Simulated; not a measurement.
Consider MnV.

The calculation's input:

```
crystal:
  lattice:
    - [2.9, 0.0, 0.0]
    - [0.0, 2.9, 0.0]
    - [0.0, 0.0, 2.9]
  atoms:
    - { symbol: Mn, position: [0.0, 0.0, 0.0], spin: -4.74 }
    - { symbol: V, position: [0.5, 0.5, 0.5], spin: -1.77 }
hamiltonian:
  xc: pbe
  pseudopotentials: { kind: paw }
magnetization:
  spin_polarized: true
kpoints:
  mp_grid: { grid: [9, 9, 9] }
scf:
  occupations: { method: fermi_dirac, width: 0.05 }
output:
  forces: true
  stress: true
  eigenvalues: true
  write_density: true
  write_potential: true
  elf: true
  volumetric_format: npy
```

Run with:

```sh
dft run input.yaml --threads 2 --pin off --max-ram 5632MiB --backend cpu --events-out ev --progress --plain --runs-dir out
```

Below, planes, directions and counts refer to the conventional cell (a = 2.90 Å, b = 2.90 Å, c = 2.90 Å, α = 90.00°, β = 90.00°, γ = 90.00°).

Space group Pm-3m; computed pressure about −7 GPa in this cell; the program warned that a starting moment wasn't kept; spin-polarised, but the moments vanished.

Theory: Kohn-Sham DFT of a periodic cell, PBE, built-in PAW.

Predict the valence pseudo-density and electron localisation function between the atoms.

Mn–V (2.51 Å): ρ is about 0.35 e/Å³ halfway; the ELF is about 0.25 at the midpoint (no localised pair shows between them).

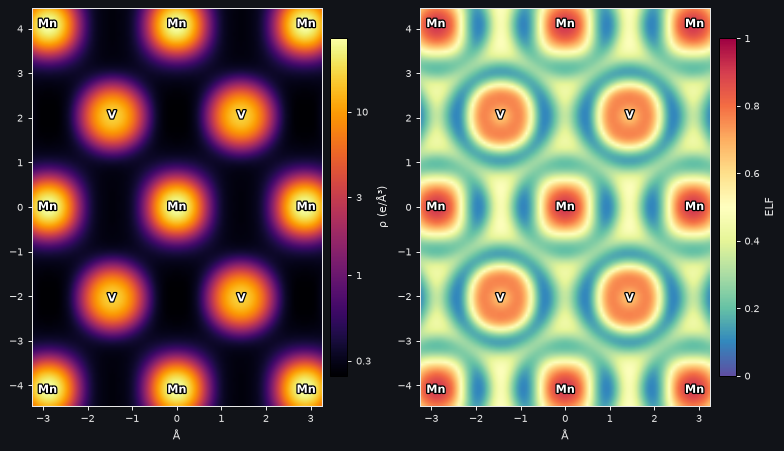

Computed valence pseudo-density and electron localisation function on the (110) plane of the conventional cell, in this order. 

The density is the valence pseudo-density of a PAW calculation; it isn't the true density close to the nuclei.

Timing: the PBE single point behind this (2 atoms in its input) needed 3 s on 2 threads of Arm Neoverse V1, with a peak memory of 0.34 GiB. The host was shared with other jobs. The program was a development build.
